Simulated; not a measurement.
## Starting-point dependence of the GW gap of Ge3N4 (P6_3/m)

One-shot GW is not self-consistent; how far does the start matter for Ge3N4 (P6_3/m)?

Program: an electronic-structure code. Level of theory: G0W0 on several functionals, plane waves, PAW. Results are calculated unless marked as measured.

## (1) The structure

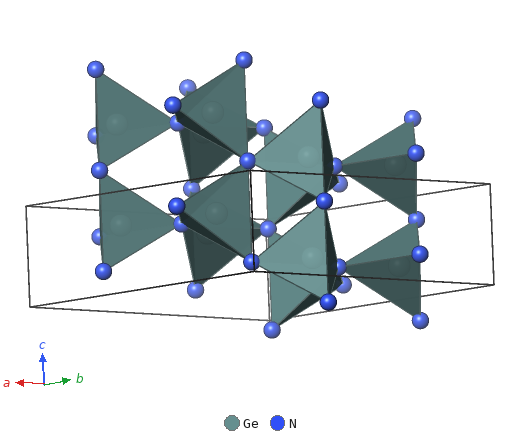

The cell as given, from a free direction (germanium teal, nitrogen blue). 1×1×2 cells are drawn. Some periodic images of atoms are drawn too.

Structure file:

```xyz
14
Lattice="8.0509 0.0000 0.0000 -4.0255 6.9723 0.0000 0.0000 0.0000 3.0835" Properties=species:S:1:pos:R:3 pbc="T T T"
Ge    5.7275    1.6419    2.3126
Ge    1.4418    5.7811    0.7709
Ge    0.2602    2.8331    0.7709
Ge    3.7653    4.1392    2.3126
Ge    2.5836    1.1912    2.3126
Ge   -1.7020    5.3304    0.7709
N     4.0255    2.3241    2.3126
N     0.0000    4.6482    0.7709
N     1.4755    6.7821    2.3126
N     2.9152    4.6689    0.7709
N     6.6112    2.1132    0.7709
N    -2.5858    4.8591    2.3126
N     2.5499    0.1902    0.7709
N     1.1102    2.3034    2.3126
```

The cell and positions are those that the Materials Project relaxed with its own functionals (PBE, PBE+U or r2SCAN), kept fixed. The default PAW set here is soft_2. Its files were made with PBE.

## (2) G0W0 on PBE

Now the one-shot GW correction: screening in the RPA, then the self-energy of the levels asked for.

This step: G0W0 on PBE, plane waves, PAW.

input.yaml

```yaml
crystal:
  lattice:
    - [8.0509314886, 0.0, 0.0]
    - [-4.0254657443, 6.9723111933, 0.0]
    - [0.0, 0.0, 3.08352139]
  atoms:
    - { symbol: Ge, position: [0.8291483, 0.2354845, 0.75] }
    - { symbol: Ge, position: [0.5936638, 0.8291483, 0.25] }
    - { symbol: Ge, position: [0.2354845, 0.4063362, 0.25] }
    - { symbol: Ge, position: [0.7645155, 0.5936638, 0.75] }
    - { symbol: Ge, position: [0.4063362, 0.1708517, 0.75] }
    - { symbol: Ge, position: [0.1708517, 0.7645155, 0.25] }
    - { symbol: "N", position: [0.66666667, 0.33333333, 0.75] }
    - { symbol: "N", position: [0.33333333, 0.66666667, 0.25] }
    - { symbol: "N", position: [0.6696316, 0.97271698, 0.75] }
    - { symbol: "N", position: [0.69691462, 0.6696316, 0.25] }
    - { symbol: "N", position: [0.97271698, 0.30308538, 0.25] }
    - { symbol: "N", position: [0.02728302, 0.69691462, 0.75] }
    - { symbol: "N", position: [0.3303684, 0.02728302, 0.25] }
    - { symbol: "N", position: [0.30308538, 0.3303684, 0.75] }
kpoints:
  mp_grid: { grid: [3, 3, 4] }
hamiltonian:
  xc: pbe
scf:
  occupations: { method: fixed }
gw:
  n_empty_bands: 369
  ecut_chi: 96
  qp_bands: [v4, c4]
  qp_kpoints: band_edges
  screening: { model: contour_deformation }
```

Command:

```console
$ dft run input.yaml --threads 2 --pin off --max-ram 92160MiB --backend cuda --events-out ev --progress --plain --runs-dir out --devices 1 --max-vram 13GiB  # rebuilt from the run's record
```

Numbers of over 12 decimals in the logs are rounded to 6 here.

The log of the run:

```text
GPUs: using 1 of 1 available (devices: 1).
Engine: dft, x86_64-unknown-linux-gnu
Pseudopotentials: kind: paw
Pseudopotential: Ge, paw, valence charge 14, recommended cutoff 420 eV (normal), Ge.paw
Pseudopotential: N, paw, valence charge 5, recommended cutoff 420 eV (normal), N.paw
Functional definition: PBE
  parameter kappa = 0.804
  parameter beta = 0.066725
  exchange = pbe_x(kappa = kappa, mu = beta*pi^2/3)
  correlation = pbe_c(beta = beta)
device memory: the entry about to start is reckoned to put 2.8 GiB on a device that reports 55.5 GiB free (of which the cap on the GPU budget leaves the run 13.0 GiB)
GPU FFT provider: cuFFT
GPU libraries: cuBLAS 13.8.2, cuFFT 12.4.0, cuSOLVER 12.3.4
Crystal: 14 atoms, lattice volume = 173.089 Å³
Basis set: ecut = 420 eV, 3377 PW (Γ)
Bands: 76, of which v1, the nominal top of the filled ones, is band 62 counted from 1 (61 counted from 0)
Symmetry: 12 space group operations
Space group: P63/m (ITA 176), of the structure as read, at distance tolerance 5.6e-5 Å
k-points: 9 of 36
Non-local potential: Ge, projectors of the file, l = 0: 2, l = 1: 2, l = 2: 3, l = 3: 1
Non-local potential: N, projectors of the file, l = 0: 2, l = 1: 2, l = 2: 1
PAW form: soft (Blöchl's): semilocal exchange-correlation on the pseudo side does not see the compensation charge
PAW one-centre angular grid: Ge, 590 points (default); XC on 64 Gauss nodes
PAW one-centre angular grid: N, 110 points (default); XC on 64 Gauss nodes
Initial density: superposition of atomic densities (neutral atoms: chi_scale 0, normalization atom), corrected by the library's trained network
Initial wavefunctions: pseudopotential atomic-orbital guess
GPU buffer pool allocated for 69984 grid points (all kernels)
GPU transforms: local potential and band sums: pruned to the plane-wave sphere, on 54×54×24
Functional: x = pbe(κ = 0.804, μ = 0.219515), c = pbe(β = 0.066725)
SCF iter   1: F=—  HF=-28841.838718 eV  |F-HF|=—  |Δ(HF+E_count)|=         —  Δρ=2.52e-3  dr2=1.18e-2  ethr=1.77e-3  ⟨swp⟩=5.0  Hψ=2261  notcnv=0  defer=99
preconditioner: auto → Resta (q_TF=auto, 2.581 Å⁻¹)  ε∞=3.1  [insulator: Δε(μ)=2.202 eV  Ē_g=21.468 eV  n_scr=56 (ndim 8)  ℏωp=31.4 eV  f_vac=0.076  ε∞_Penn≈3.1]
SCF iter   2: F=—  HF=-28841.831487 eV  |F-HF|=—  |Δ(HF+E_count)|=   7.23e-3  Δρ=1.13e-3  dr2=2.03e-3  ethr=9.54e-6  ⟨swp⟩=2.0  Hψ=1373  notcnv=0  defer=103
SCF iter   3: F=—  HF=-28841.831841 eV  |F-HF|=—  |Δ(HF+E_count)|=   3.54e-4  Δρ=4.36e-4  dr2=3.83e-4  ethr=1.63e-6  ⟨swp⟩=2.0  Hψ=1186  notcnv=0  defer=103
SCF iter   4: F=—  HF=-28841.831898 eV  |F-HF|=—  |Δ(HF+E_count)|=   5.68e-5  Δρ=1.46e-4  dr2=6.39e-5  ethr=3.09e-7  ⟨swp⟩=2.0  Hψ=1158  notcnv=0  defer=95
SCF iter   5: F=—  HF=-28841.831914 eV  |F-HF|=—  |Δ(HF+E_count)|=   1.59e-5  Δρ=7.01e-5  dr2=1.24e-5  ethr=5.16e-8  ⟨swp⟩=2.0  Hψ=847  notcnv=0  defer=80
SCF iter   6: F=—  HF=-28841.831921 eV  |F-HF|=—  |Δ(HF+E_count)|=   7.51e-6  Δρ=3.95e-5  dr2=3.37e-6  ethr=9.97e-9  ⟨swp⟩=2.0  Hψ=893  notcnv=0  defer=80
SCF iter   7: F=—  HF=-28841.831922 eV  |F-HF|=—  |Δ(HF+E_count)|=   8.32e-7  Δρ=1.30e-5  dr2=2.60e-7  ethr=2.72e-9  ⟨swp⟩=2.7  Hψ=1101  notcnv=0  defer=80
SCF iter   8: F=-28841.831923 eV  HF=-28841.831923 eV  |F-HF|=7.08e-8  |Δ(HF+E_count)|=   6.06e-7  Δρ=3.17e-6  dr2=1.90e-8  ethr=8.06e-11  ⟨swp⟩=10.2  Hψ=2469  notcnv=0
SCF 1 converged in 8 iterations: F = -28841.831923 eV  dr2 = 1.90e-8
  greatest PAW one-centre occupation: 0.999 electrons in one spin orbital (limit 2), on the Ge atom at site 5 (counted from 0), in its partial waves of l = 2
device memory: the entry about to start is reckoned to put 3.5 GiB (of the 3.6 GiB reckoned in all, the device holds 0.1 GiB already) on a device that reports 55.4 GiB free (of which the cap on the GPU budget leaves the run 13.0 GiB)
NSCF: frozen V_eff on 9 k-points
the band table was solved once the SCF had ended and its energy, with any forces and stress, was formed, with the checks that follow a solve (2562 applications of the Hamiltonian). They found nothing against the state; the energy, forces and stress were not computed again (output.eigenvalues in the input reference)
device memory: the entry about to start is reckoned to put 3.4 GiB on a device that reports 54.9 GiB free (of which the cap on the GPU budget leaves the run 13.0 GiB)
NSCF: frozen V_eff on 9 k-points
G₀W₀ screening: q 1/9
[... further progress lines ...]
device memory: the entry about to start is reckoned to put 1.2 GiB on a device that reports 61.9 GiB free (of which the cap on the GPU budget leaves the run 13.0 GiB)
NSCF: frozen V_eff on 1 k-points
device memory: the entry about to start is reckoned to put 1.2 GiB on a device that reports 62.5 GiB free (of which the cap on the GPU budget leaves the run 13.0 GiB)
NSCF: frozen V_eff on 1 k-points
SCF converged after 8 iterations
Free energy (F): -28841.831923 eV
Harris-Foulkes:  -28841.831923 eV  (|F-HF|=7.08e-8)
Internal energy: -28841.831923 eV  (E = F + TS)
E sigma→0 (E₀):  -28841.831923 eV
Fermi energy:    8.881377 eV
--- Per-component energies (eV) ---
  E_band       = -802.775673
  E_kinetic    = 1729.564233
  E_local      = -16756.130528  (includes V_loc(G=0)·N_el)
  E_nonlocal   = 2909.561939
  E_hartree    = 7196.564121
  E_xc         = -931.954493
  E_vxc        = -997.471052  (∫ρ·V_xc dr)
  E_paw        = -13169.250480  (= ΣΔE_a)
  E_vpaw       = -2081.423246  (= ΣTr[D̂ρ^β])
  E_aug_tail   = 0.002219  (compensation charges beyond the density's cutoff)
  E_ewald      = -9820.188934
  E_smearing   = -0.000000  (= −TS)
  E_closure    = 0.000000  (closes the sum)
  Σ components = -28841.831923   (vs F -28841.831923, Δ=0.00e0)
--- Band table (eV; the first three rows and the last of 9) ---
  k-point 0: bands = [... 58 lower, 8.0253, 8.4371, 8.6549, 8.8814, 11.0421, 12.3862, 12.3862, 12.5878, ... 10 higher]
  k-point 1: bands = [... 58 lower, 7.7475, 7.9019, 7.9019, 8.7319, 13.1145, 13.5378, 13.5378, 14.9111, ... 10 higher]
  k-point 2: bands = [... 58 lower, 7.6779, 7.6779, 7.6779, 7.6779, 13.2576, 13.2576, 13.2576, 13.2576, ... 10 higher]
  k-point 8: bands = [... 58 lower, 7.8569, 7.8569, 7.9245, 7.9245, 12.9077, 12.9077, 13.9287, 13.9287, ... 10 higher]
--- G₀W₀: contour deformation, 6 samples at zero and on the imaginary axis and 1 off it, 36 q-points, 369 empty bands' worth ---
  eigenvalues of the whole cell's RPA ε∞ on this k-mesh (on a slab, of 1 + 4πα/V) = 4.8894, 4.8894, 5.5206; static W/v taken at q = 0 is 0.189690
  bands read: the sum over 431 bands ends inside a degenerate multiplet in 4 slots, whose members it reads at an even weight; the widest, k=2: bands 431 to 434 (counted from 1) at 1/4 each
  gw.qp_kpoints: band_edges: 8 of 9 stored k-points solved, in 1 pass; an edge of the gap read off the rows below is read off those points alone
    valence top: of the k-points left out ik 7 came nearest to being solved in a further pass, in band 62 (counted from 1, as in the quasiparticle table): it holds the edge there only if its correction is more favourable than any solved in that band by at least 0.673 eV; those differ by 0.187 eV
    conduction bottom: of the k-points left out ik 7 came nearest to being solved in a further pass, in band 63 (counted from 1, as in the quasiparticle table): it holds the edge there only if its correction is more favourable than any solved in that band by at least 2.014 eV; those differ by 0.468 eV
    ik  band        ε_KS         Σx   Σc(E_QP)       V_xc       Z   E_QP_lin       E_QP  E_QP is
     0    59      8.0253   -22.3769     3.3410   -18.5388  0.7756     7.5254     7.5282  root
     0    60      8.4371   -21.9492     3.7354   -17.7010  0.7672     7.9212     7.9244  root
     0    61      8.6549   -22.3035     3.6959   -18.1167  0.7679     8.1610     8.1639  root
     0    62      8.8814   -22.5094     3.7904   -18.2448  0.7670     8.4045     8.4072  root
     0    63     11.0421   -12.8493    -3.7889   -17.6456  0.8080    12.0576    12.0496  root
     0    64     12.3862   -11.1136    -4.2509   -16.3547  0.8095    13.3859    13.3763  root
     0    65     12.3862   -11.1136    -4.2509   -16.3547  0.8095    13.3859    13.3763  root
     0    66     12.5878    -9.5351    -4.3201   -14.6742  0.8177    13.4134    13.4068  root
     1    59      7.7475   -21.8804     3.6512   -17.6315  0.7691     7.1453     7.1498  root
     1    60      7.9019   -21.8694     3.6203   -17.6725  0.7703     7.3212     7.3253  root
     1    61      7.9019   -21.8694     3.6203   -17.6725  0.7703     7.3212     7.3253  root
     1    62      8.7319   -22.0706     3.7345   -17.8554  0.7681     8.2485     8.2512  root
     1    63     13.1145   -12.9393    -4.2229   -18.3686  0.7962    14.3360    14.3208  root
     1    64     13.5378   -10.8123    -4.4417   -16.2738  0.8067    14.5687    14.5576  root
     1    65     13.5378   -10.8123    -4.4417   -16.2738  0.8067    14.5687    14.5576  root
     1    66     14.9111   -10.7711    -4.8122   -16.6986  0.7951    16.0425    16.0264  root
     2    59      7.6779   -21.5898     3.9055   -17.0232  0.7642     7.0106     7.0167  root
     2    60      7.6779   -21.5898     3.9055   -17.0232  0.7642     7.0106     7.0167  root
     2    61      7.6779   -21.5898     3.9055   -17.0232  0.7642     7.0106     7.0167  root
     2    62      7.6779   -21.5898     3.9055   -17.0232  0.7642     7.0106     7.0167  root
     2    63     13.2576    -9.4157    -4.1979   -14.3518  0.8178    14.0008    13.9957  root
     2    64     13.2576    -9.4157    -4.1979   -14.3518  0.8178    14.0008    13.9957  root
     2    65     13.2576    -9.4157    -4.1979   -14.3518  0.8178    14.0008    13.9957  root
     2    66     13.2576    -9.4157    -4.1979   -14.3518  0.8178    14.0008    13.9957  root
[...]
8    59      7.8569   -21.6593     3.7919   -17.2421  0.7673     7.2265     7.2316  root
     8    60      7.8569   -21.6593     3.7919   -17.2421  0.7673     7.2265     7.2316  root
     8    61      7.9245   -21.5879     3.8247   -17.1523  0.7656     7.3087     7.3137  root
     8    62      7.9245   -21.5879     3.8247   -17.1523  0.7656     7.3087     7.3137  root
     8    63     12.9077   -10.9436    -4.2734   -16.1671  0.8132    13.8664    13.8578  root
     8    64     12.9077   -10.9436    -4.2734   -16.1671  0.8132    13.8664    13.8578  root
     8    65     13.9287   -10.8353    -4.3445   -16.2002  0.8068    14.9606    14.9492  root
     8    66     13.9287   -10.8353    -4.3445   -16.2002  0.8068    14.9606    14.9492  root
```

The job ended after 18 s (1 × NVIDIA H100 80GB HBM3 (shared by 6 runs) with 2 threads of AMD EPYC 7R13 (Zen 3), shared host; peak memory 1.5 GiB).

Numbers from this step:

| Property | Result |
| --- | --- |
| bands summed | 431 |
| RPA ε∞ on this mesh (eigenvalues) | 4.889, 4.889, 5.521 |
| plane waves in the screening matrix | 377 |
| q-points in the mesh | 36 |
| G0W0 gap on the mesh | 3.642 eV |
| k of the valence top | 0, 0, 0 |
| k of the conduction bottom | 0, 0, 0 |
| starting gap on the mesh | 2.161 eV |
| Z at the valence top | 0.7670 |
| Z at the conduction bottom | 0.8080 |
| least direct G0W0 gap on the computed points | 3.642 eV |

The gap on the mesh goes from 2.16 eV to 3.64 eV, a correction of +1.48 eV. Between the two edge states, bare exchange in place of the xc potential would open the gap by 9.06 eV, and correlation takes back 7.58 eV.

(Part 1 of 2 ends here.)

[Paths, hosts, dates, memory and timing lines, banners, echoed tables and standing remarks are left out of the program output.]

[Logs are printed without paths, hosts, clocks, repeated set-up lines and the standing remarks that a program may print on its own settings, such as how far it seeks lower states.]

[Runs of the session that timed out or met a known fault of the program may be left out.]

[Cells called generated may have been cut or substituted from an entry of the Crystallography Open Database or the Materials Project.]

[Hosts, paths, dates, database ids (printed as entryN), source tags and the programs' standing remarks are cut or masked in the printed files.]
